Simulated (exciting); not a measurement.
Consider HfS2, space group P-3m1.

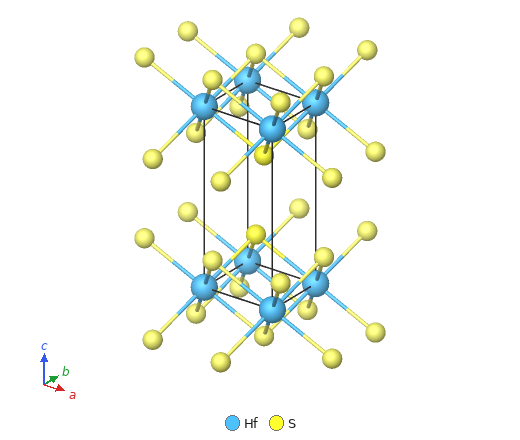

The structure (hafnium blue, sulfur yellow). Some periodic images of atoms are drawn too.

```cif
data_structure
_symmetry_space_group_name_H-M 'P 1'
_symmetry_Int_Tables_number 1
_cell_length_a 3.6397
_cell_length_b 3.6397
_cell_length_c 6.0556
_cell_angle_alpha 90.000
_cell_angle_beta 90.000
_cell_angle_gamma 120.000
_cell_volume 69.47
loop_
_atom_site_label
_atom_site_type_symbol
_atom_site_fract_x
_atom_site_fract_y
_atom_site_fract_z
_atom_site_occupancy
Hf1 Hf 0.00000 0.00000 0.00000 1
S2 S 0.33333 0.66667 0.23605 1
S3 S 0.66667 0.33333 0.76395 1
```

Absorber: atom 1, with 6 S at 2.54 Å (octahedral, site symmetry -3m). Method: exciting, all-electron LAPW+lo, LDA, exchange and screened direct term (singlet BSE), 5×5×2 shifted k points, 30 conduction bands, |G+q| up to 3 bohr⁻¹ (2 in the exchange term), full RPA screening with nempty = 56, Lorentzian half width 2.4 eV.

**Question.** What does the Hf L₃ spectrum look like, and is there a bound core exciton?

Bound core exciton? Yes on this mesh: the first bright state (over 5 % of the brightest) lies at -0.98 eV from the Kohn–Sham onset. Maxima (height): 0.4 eV (1.00).

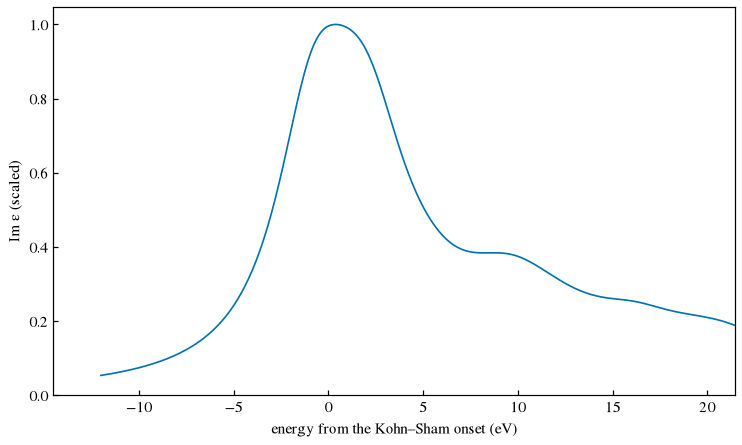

Energy from the Kohn–Sham onset, core level to the lowest empty state found on the meshes used; Im ε in relative units.

A mesh of 50 points doesn't converge binding energies, and fine structure above the first lines is partly noise of the mesh. Exchange and the short-range direct term aren't converged in the kernel cutoff. The zero comes from the unshifted 5×5×2 ground-state mesh; it is exact only where the band minimum lies on that mesh. The conduction states carry no spin here, so the exchange coupling to the spinor core hole is only partly held. This core level is treated alone, with no coupling to its spin–orbit partner. The structure is a Materials Project entry, computed there, and may be a hypothetical form.

Measured cost of this study's runs, whether or not they are used above (exciting, LDA, LAPW, HfS2, 3 atoms, k-mesh 5×5×2), all on 2 MPI ranks of Intel Xeon Platinum 8488C (Sapphire Rapids), shared host:

| run | empty bands | runs | wall time |
| --- | --- | --- | --- |
| SCF | – | 2 | 27 to 38 s each |
| core-level BSE | 30 | 1 | 36 min |

Each time is that of one step. Some steps read the files of earlier runs, which need not all be listed here.

[Banner, clock and machine lines of the logs are left out without a mark of their own.]

[Logs are printed without paths, hosts, clocks, repeated set-up lines and the standing remarks that a program may print on its own settings, such as how far it seeks lower states.]

[Hosts, paths, dates, database ids (printed as entryN), source tags and the programs' standing remarks are cut or masked in the printed files.]
